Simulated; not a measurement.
## Run report: C11H13FZr, single-point calculation

System: C11H13FZr.
Method: RKS BLYP/def2-mTZVP.

Some settings of this run were made unusual or wrong on purpose. The geometry comes from this level: PBE0-D4/def2-TZVP.

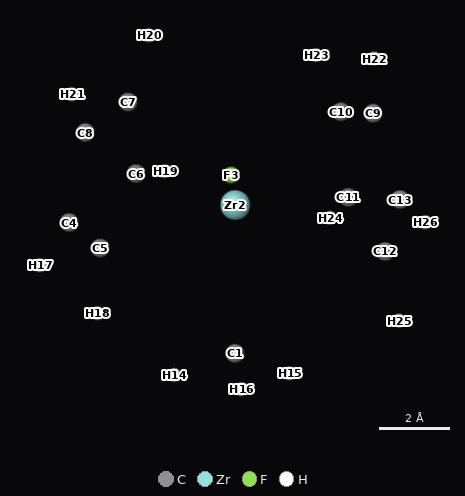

The structure as given in the input (ball-and-stick view, seen at an oblique angle; atoms are numbered from 1 in the order of the input). Sticks are drawn by distance; a stretched bond gets none, so the picture shows separate pieces.

### Input file
```yaml
crystal:
  periodic: [false, false, false]
  atoms:
    - {symbol: C, position_ang: [-2.593231, -3.577179, -0.130940]}
    - {symbol: Zr, position_ang: [-0.029061, -0.303153, 0.921907]}
    - {symbol: F, position_ang: [0.251056, -0.916777, 4.526668]}
    - {symbol: C, position_ang: [-4.163153, 2.076473, 1.550756]}
    - {symbol: C, position_ang: [-3.787276, 1.919425, -1.091070]}
    - {symbol: C, position_ang: [-1.634269, 3.350307, -1.697907]}
    - {symbol: C, position_ang: [-0.657382, 4.375896, 0.574789]}
    - {symbol: C, position_ang: [-2.256534, 3.616604, 2.566702]}
    - {symbol: C, position_ang: [4.734252, -0.604226, 1.012822]}
    - {symbol: C, position_ang: [4.112658, 0.873081, -1.114494]}
    - {symbol: C, position_ang: [2.857713, -0.700670, -2.870928]}
    - {symbol: C, position_ang: [2.705507, -3.142576, -1.821021]}
    - {symbol: C, position_ang: [3.855503, -3.079710, 0.582099]}
    - {symbol: H, position_ang: [-4.407870, -3.374654, 0.842302]}
    - {symbol: H, position_ang: [-1.723122, -5.341013, 0.516153]}
    - {symbol: H, position_ang: [-2.988928, -3.783359, -2.150208]}
    - {symbol: H, position_ang: [-5.630636, 1.133082, 2.609164]}
    - {symbol: H, position_ang: [-4.943859, 0.868939, -2.401486]}
    - {symbol: H, position_ang: [-0.856473, 3.622078, -3.564210]}
    - {symbol: H, position_ang: [0.978081, 5.584503, 0.745616]}
    - {symbol: H, position_ang: [-1.982209, 4.030928, 4.545561]}
    - {symbol: H, position_ang: [5.647397, 0.061139, 2.712939]}
    - {symbol: H, position_ang: [4.543514, 2.851038, -1.368707]}
    - {symbol: H, position_ang: [2.149299, -0.137312, -4.700071]}
    - {symbol: H, position_ang: [1.844609, -4.769297, -2.696298]}
    - {symbol: H, position_ang: [3.974430, -4.633530, 1.899899]}
basis:
  gaussian: {orbitals: def2-mTZVP}
hamiltonian: {xc: {name: BLYP}}
scf: {lower_state_search: full}
```

Run on 11 CPU threads, shared host.

Run as:
```bash
dft run in.yaml --threads 11 --pin off --events-out ev --progress --plain --max-ram 174080MiB --backend cuda --devices 0, --max-vram 75GiB
```

### Log
```
Functional definition: BLYP
  name "BLYP"
  cite "Becke, Phys. Rev. A 38, 3098 (1988) doi:10.1103/PhysRevA.38.3098"
  cite "Lee, Yang & Parr, Phys. Rev. B 37, 785 (1988) doi:10.1103/PhysRevB.37.785"
  parameter beta = 0.0042
  parameter a = 0.04918
  parameter b = 0.132
  parameter c = 0.2533
  parameter d = 0.349
  exchange = b88_x(beta = beta)
  correlation = lyp_c(a = a, b = b, c = c, d = d)
3060 factors; their error is unknown
mean field evaluation 1: about -15474.4886 eV, gradient 7.9e1 eV
mean field evaluation 2: about -14110.5069 eV, gradient 5.6e2 eV
mean field evaluation 4: about -14503.2548 eV, gradient 4.3e2 eV
mean field evaluation 8: about -15505.8712 eV, gradient 5.1e1 eV
mean field evaluation 16: about -15513.8765 eV, gradient 1.2e0 eV
mean field evaluation 32: about -15513.8992 eV, gradient 4.3e-5 eV
mean field evaluation 64: about -15506.4911 eV, gradient 4.1e1 eV
mean field evaluation 96: about -15513.8952 eV, gradient 6.2e-2 eV
mean field evaluation 128: about -15513.8956 eV, gradient 4.3e-2 eV
mean field evaluation 160: about -15511.9874 eV, gradient 1.7e1 eV
mean field evaluation 192: about -15513.5212 eV, gradient 6.3e0 eV
mean field evaluation 224: about -15513.8470 eV, gradient 2.5e-1 eV
mean field evaluation 256: about -15513.8981 eV, gradient 1.4e-2 eV
mean field evaluation 288: about -15513.8924 eV, gradient 5.9e-2 eV
mean field evaluation 320: about -15492.7382 eV, gradient 4.5e1 eV
mean field evaluation 352: about -15513.2934 eV, gradient 3.5e0 eV
mean field evaluation 384: about -15512.2132 eV, gradient 9.7e0 eV
mean field evaluation 416: about -15513.2850 eV, gradient 1.5e0 eV
mean field evaluation 448: about -15513.0560 eV, gradient 3.2e0 eV
mean field -15513.89918056 eV, -570.1252791869 hartree, gradient 4.8e-6 eV, S^2 0.000000; 15 other end points of the search recorded, 0 dependent functions left out
reference -15513.90006851 eV, -570.1253118188 hartree; 50, 50 occupied and 250, 250 virtual orbitals, 3060 factors
Total energy: -15513.90006851 eV, -570.1253118188 hartree
```

### What the run reported

```json
{"quantity": "outcome", "value": "converged"}
{"quantity": "total energy", "value": "−15513.9001 eV"}
{"quantity": "SCF solution under orbital rotations", "value": "stable"}
{"quantity": "wall time", "value": "26 s (CPU time 94 s)"}
{"quantity": "peak memory", "value": "1.1 GiB"}
```

This input holds a deliberate fault: the coordinates are scaled as if typed in the wrong unit. The run converged all the same; its numbers are those of the faulty input and shouldn't be used.

Hardware: one NVIDIA H100 GPU, with 11 threads of AMD EPYC 7R13. The machine was shared, and the program was a development build.
